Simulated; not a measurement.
# Te2Mo (layers cut from the bulk crystal): the gap up the ladder of methods, part 2 of 2

What gap does each level of theory give for Te2Mo (layers cut from the bulk crystal), and in what time?

Density functionals, hybrids and G0W0, plane waves, PAW. Known limits of the many-body steps: finite bands, screening cutoff and k mesh; no spin-orbit coupling in G0W0.

So far. Step 5 (HSE06 on the 6×6×1 mesh): Over mesh and listed points the gap is 1.146 eV, from k = Γ to k = (0.222, 0.222, 0.000). The least direct gap found is 1.724 eV, at k = (0.333, 0.333, 0.000). On the 6×6×1 mesh alone the same run gives 1.172 eV, so that mesh misses an edge of HSE06: 1.172 − 1.146 = +0.026 eV. HSE06 against PBEsol: 1.146 − 0.738 = +0.408 eV, with the same mesh, files and cutoff, and both edges at the same k points.

In doubt: masses and optical values from hybrid runs of this build are listed as unsure (step 7), which bears on the screening that GW takes from such a start.

## Step 7: G0W0@HSE06, 9×9×1 mesh, 473 empty bands, screening to 60 eV

This step: G0W0 on HSE06, plane waves, PAW.

Contents of input.yaml:

```yaml
crystal:
  lattice:
    - [3.4389077306, 0.0, 0.0]
    - [-1.7194538653, 2.978181456, 0.0]
    - [0.0, 0.0, 43.8]
  atoms:
    - { symbol: Te, position: [0.3333333333, 0.6666666667, 0.3824180727] }
    - { symbol: Mo, position: [0.6666666667, 0.3333333333, 0.4238418147] }
    - { symbol: Te, position: [0.3333333333, 0.6666666667, 0.4653490213] }
    - { symbol: Te, position: [0.6666666667, 0.3333333333, 0.5346509787] }
    - { symbol: Mo, position: [0.3333333333, 0.6666666667, 0.5761581853] }
    - { symbol: Te, position: [0.6666666667, 0.3333333333, 0.6175819273] }
  periodic: [true, true, false]
kpoints:
  mp_grid: { grid: [9, 9, 1] }
hamiltonian:
  xc: hse06
scf:
  occupations: { method: fixed }
gw:
  n_empty_bands: 473
  ecut_chi: 60
  qp_bands: [v2, c2]
  qp_kpoints: band_edges
  screening: { model: contour_deformation }
```

Launch:

```console
> dft run input.yaml --threads 32 --pin off --max-ram 129024MiB --backend cuda --events-out ev --progress --plain --runs-dir out --devices 1 --max-vram 157GiB  # rebuilt from the run's record
```

Numbers of over 12 decimals in the logs are rounded to 6 here.

The log of the run:

```text
GPUs: using 1 of 1 available (devices: 1).
[...]
Crystal: 6 atoms, lattice volume = 448.586 Å³
Basis set: ecut = 420 eV, 8715 PW (Γ)
Bands: 56, of which v1, the nominal top of the filled ones, is band 46 counted from 1 (45 counted from 0)
Symmetry: 12 space group operations
[...]
k-points: 12 of 81
[...]
1    46     -4.9891   -17.7946     0.7361   -17.3367  0.7677    -4.7121    -4.7110  root
     1    47     -1.8861   -12.8108    -3.5805   -16.7808  0.7561    -1.4921    -1.4967  root
     1    48     -1.8036   -12.3803    -3.5664   -16.3331  0.7514    -1.4128    -1.4171  root
[...]
11    45     -5.2990   -17.6334     0.5033   -17.4483  0.7436    -4.9823    -4.9808  root
    11    46     -5.0520   -18.1232     0.3817   -18.0961  0.7437    -4.6990    -4.6973  root
    11    47     -3.3304   -15.1784    -3.5641   -19.2496  0.7376    -2.8179    -2.8233  root
    11    48     -3.3304   -15.1784    -3.5641   -19.2496  0.7376    -2.8179    -2.8233  root
```

It took 64 s on 1 × NVIDIA GB200 with 32 threads of Arm Neoverse V2, shared host; peak memory 4.3 GiB.

This step gave:

- bands summed: 519
- plane waves in the screening matrix: 463
- G0W0 gap over the corrected points: 1.296 eV
- k of the valence top: 0, 0, 0
- k of the conduction bottom: 0.2222, 0.2222, 0
- starting gap on the mesh: 1.147 eV
- Z at the valence top: 0.7636
- Z at the conduction bottom: 0.7566
- least direct G0W0 gap over the corrected points: 1.874 eV

Over 10 of 12 irreducible mesh points the G0W0 gap is 1.296 eV, from k = Γ to k = (0.222, 0.222, 0.000). The HSE06 gap of this run on the mesh is 1.147 eV. The two states that bound the G0W0 gap lie that far apart at the start, so the correction of the gap is 1.296 − 1.147 = +0.149 eV. G0W0@HSE06 against G0W0@PBEsol with 1064 bands: 1.296 − 1.197 = +0.099 eV. The runs also differ in empty bands (1018 and 473) and screening cutoff (eV) (100.0 and 60), so how much of this comes from the start alone is not known.

## Step 8: Gap and time by level

Each gap is the least one over the points named; times are wall times on shared hosts, not benchmarks. A G0W0 time includes the run's own self-consistent start. Runs with listed points see these and the mesh alone, so an edge that moves elsewhere is missed. Rows marked * are further runs, not shown as steps, whose inputs differ from the G0W0 step on the same start in the columns given; solver thresholds can differ too.

```csv
level,mesh,"files, cutoff","bands summed, screening",points,gap (eV),valence top,conduction bottom,least direct gap (eV),time
PBEsol,6×6×1,"soft_2 PAW, 420 eV",-,mesh and path,0.738,Γ,"(0.222, 0.222, 0.000)",1.260,1.7 s
PBEsol+SOC,6×6×1,"soft_2 PAW, 420 eV",-,mesh and listed points,0.743,Γ,"(0.222, 0.222, 0.000)",1.190,2 s
r2SCAN,6×6×1,"soft_2 PAW, 500 eV",-,mesh and listed points,0.879,Γ,"(0.222, 0.222, 0.000)",1.354,1.8 s
HSE06,6×6×1,"soft_2 PAW, 420 eV",-,mesh and listed points,1.146,Γ,"(0.222, 0.222, 0.000)",1.724,6.9 s
G0W0@PBEsol*,9×9×1,"soft_2 PAW, 420 eV","461, 55 eV",10 of 12 irreducible mesh points,1.118,Γ,"(0.222, 0.222, 0.000)",1.684,19 s
G0W0@PBEsol,9×9×1,"soft_2 PAW, 420 eV","1064, 100 eV",10 of 12 irreducible mesh points,1.197,Γ,"(0.222, 0.222, 0.000)",1.681,56 s
G0W0@HSE06,9×9×1,"soft_2 PAW, 420 eV","519, 60 eV",10 of 12 irreducible mesh points,1.296,Γ,"(0.222, 0.222, 0.000)",1.874,64 s
```

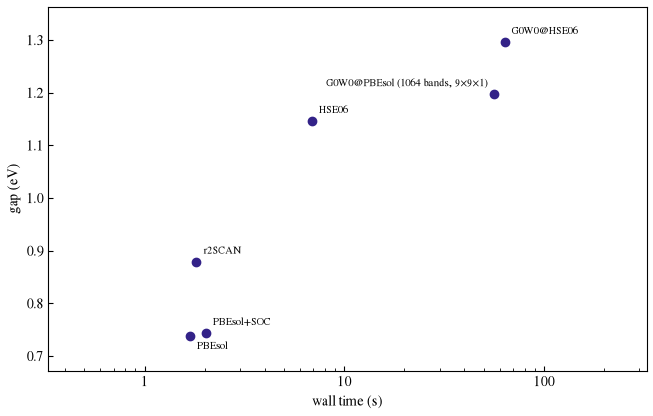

Gap against wall time for the runs shown as steps.

## Step 9: Results

| Item | Value |
| --- | --- |
| PBEsol, over mesh and path | 0.738 eV |
| PBEsol+SOC, over mesh and listed points | 0.743 eV |
| r2SCAN, over mesh and listed points | 0.879 eV |
| HSE06, over mesh and listed points | 1.146 eV |
| G0W0@PBEsol (1064 bands, 9×9×1), over 10 of 12 irreducible mesh points | 1.197 eV |
| G0W0@HSE06, over 10 of 12 irreducible mesh points | 1.296 eV |
| known limits | finite bands, screening cutoff and k mesh; no spin-orbit coupling in G0W0 |

In words: The rows run from 0.738 eV (PBEsol) to 1.296 eV (G0W0@HSE06). They differ in mesh, plane-wave cutoff, bands and screening cutoff of G0W0 and the points over which the gap was sought as well as in level, so only pairs that share these are like for like. PBEsol+SOC against PBEsol: 0.743 − 0.738 = +0.005 eV, with the same mesh, set of files (read in its fully relativistic form for the spin-orbit run) and cutoff, and both edges at the same k points. The spin-orbit run sees mesh and listed points alone, so its gap is an upper bound: the coupling can move an edge off these points, and the change over the zone, its sign included where it is small, is not known. HSE06 against PBEsol: 1.146 − 0.738 = +0.408 eV, with the same mesh, files and cutoff, and both edges at the same k points. G0W0@PBEsol (1064 bands, 9×9×1) moves the gap of its own start on the mesh by 1.197 − 0.737 = +0.460 eV, between the same two levels. Both edges that PBEsol shows over mesh and path lie at k points of the 9×9×1 mesh. Levels at other points were not corrected, so a lower G0W0 gap elsewhere in the zone is not ruled out. G0W0@HSE06 moves the gap of its own start on the mesh by 1.296 − 1.147 = +0.149 eV, between the same two levels. Both edges that HSE06 shows over mesh and listed points lie at k points of the 9×9×1 mesh. Levels at other points were not corrected, so a lower G0W0 gap elsewhere in the zone is not ruled out. What spin-orbit coupling does to the G0W0 levels was not computed, so no sum with the G0W0 gap is formed. For G0W0@PBEsol: from 461 bands and 55 eV to 1064 bands and 100 eV the gap moves by 1.197 − 1.118 = +0.079 eV; bands and screening cutoff rise together, so their parts are not told apart. Two runs can't test a law of convergence, so the limit is not known. The other G0W0 rows are shown at one basis each (519 bands), so their distance from the limit is not known here. The G0W0 runs are scalar-relativistic. No pair of G0W0 runs that differ in the mesh alone is shown (9×9×1 is a supercell whose nearest images lie 31 Å apart), so the error from the mesh is not known here. G0W0 is shown with one set of atomic data (soft_2 PAW), so the error from the files is not known here.

[Paths, hosts, dates, memory and timing lines, banners, echoed tables and standing remarks are left out of the program output.]

[Logs are printed without paths, hosts, clocks, repeated set-up lines and the standing remarks that a program may print on its own settings, such as how far it seeks lower states.]

[Runs of the session that timed out or met a known fault of the program may be left out.]

[Cells called generated may have been cut or substituted from an entry of the Crystallography Open Database or the Materials Project.]

[Hosts, paths, dates, database ids (printed as entryN), source tags and the programs' standing remarks are cut or masked in the printed files.]
